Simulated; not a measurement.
# Be₂B: phonons at three volumes

Be₂B, cubic, space group Fm3̄m (No. 225), with a = 4.553 Å. Phonons computed with PBEsol in the unnamed code at this volume V and at 0.97 and 1.03 V.

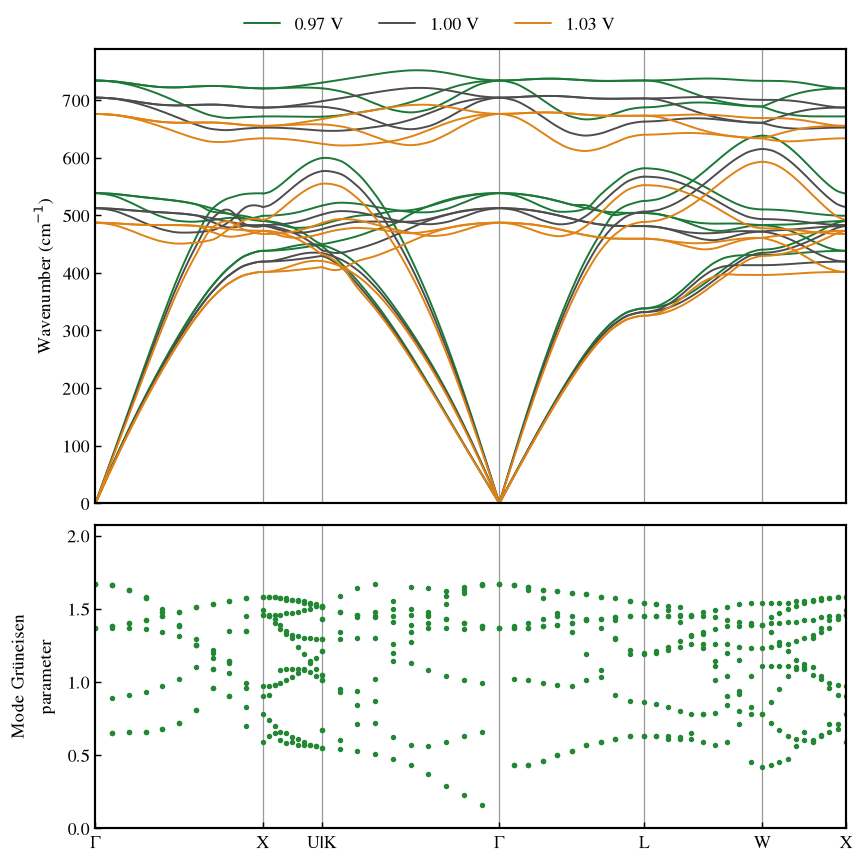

From 97 to 103 % of the volume the highest frequency goes from 751 cm⁻¹ to 692 cm⁻¹. Every branch softens as the crystal expands. The lower panel gives the mode Grüneisen parameters, −d ln ω / d ln V, one dot for each branch and wavevector. Their median on this path is 1.31.

Measured cost of this study's runs, whether or not they are used above (unnamed code, PBEsol, Be2B, 3 atoms, cutoff 420 eV), all on 4 threads of Arm Neoverse N1, shared host:

| run | k-mesh | q-mesh | runs | wall time |
| --- | --- | --- | --- | --- |
| SCF | 6×6×6 | – | 1 | 0.96 s |
| cell relaxation | 8×8×8 | – | 1 | 1.4 s |
| cell relaxation | 16×16×16 | – | 2 | 3 to 3.7 s each |
| DFPT phonons | 16×16×16 | – | 1 | 7.2 s |
| DFPT phonons | 16×16×16 | 4×4×4 | 3 | 3.4 to 3.7 min each |
| SCF | 16×16×16 | – | 2 | 1 to 1.1 s each |
